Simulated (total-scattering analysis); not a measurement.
# From S(Q) to G(r): range and window, shown on glassy 51SiO₂–14Al₂O₃–34ZnO (mol %)

Glassy 51SiO₂–14Al₂O₃–34ZnO (mol %) at 300 K, in a periodic box of 600 atoms; classical molecular dynamics, Morse and Coulomb pair potential with partial charges (Pedone, Malavasi, Menziani, Cormack and Segre, J. Phys. Chem. B 110, 11780 (2006)). The density is 3.39 g/cm³. All curves are averages over 8.0 ps. How it was made: 600 atoms placed at random at 2.97 g/cm³, melted at 4000 K for 8 ps, cooled at 150 K/ps. So fast a quench leaves no time for crystals.

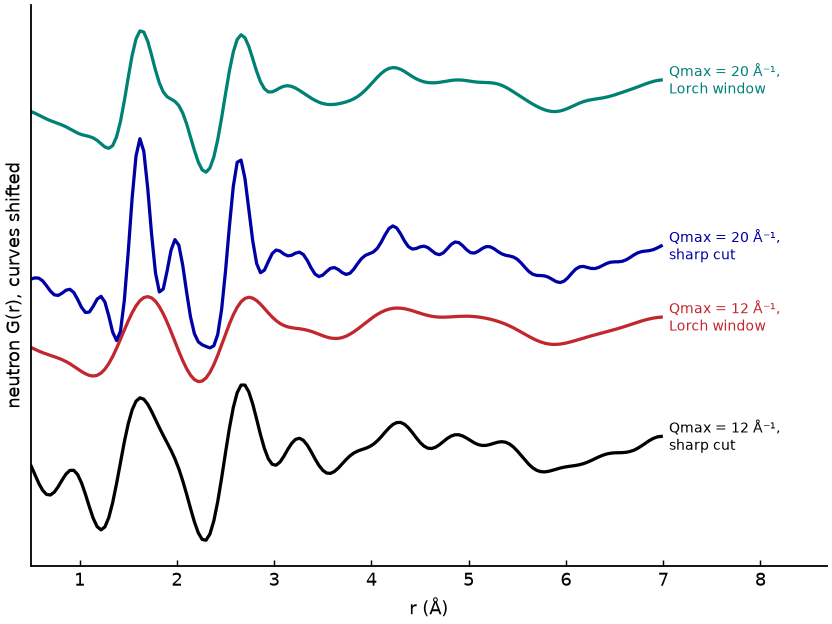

G(r) is the sine transform of Q(S(Q) − 1), and S(Q) is only known up to some Qmax. With a sharp cut and a larger Qmax narrow peaks get sharper: the one at 1.62 Å rises from 1.2 Å⁻² at 12 Å⁻¹ to 2.8 Å⁻² at 20 Å⁻¹. A sharp cut also leaves ripples where there are no pairs, well below the first peak at 1.62 Å. A Lorch window, which fades S(Q) − 1 out towards Qmax, takes most of them away and widens the peaks in return.

Unless a measurement is named, the values are calculated.

Measured cost: 74 s on 1 thread of Arm Neoverse V2, shared host (LAMMPS, dynamics of 30437 steps in all, Al58Zn70Si105O367, 600 atoms).
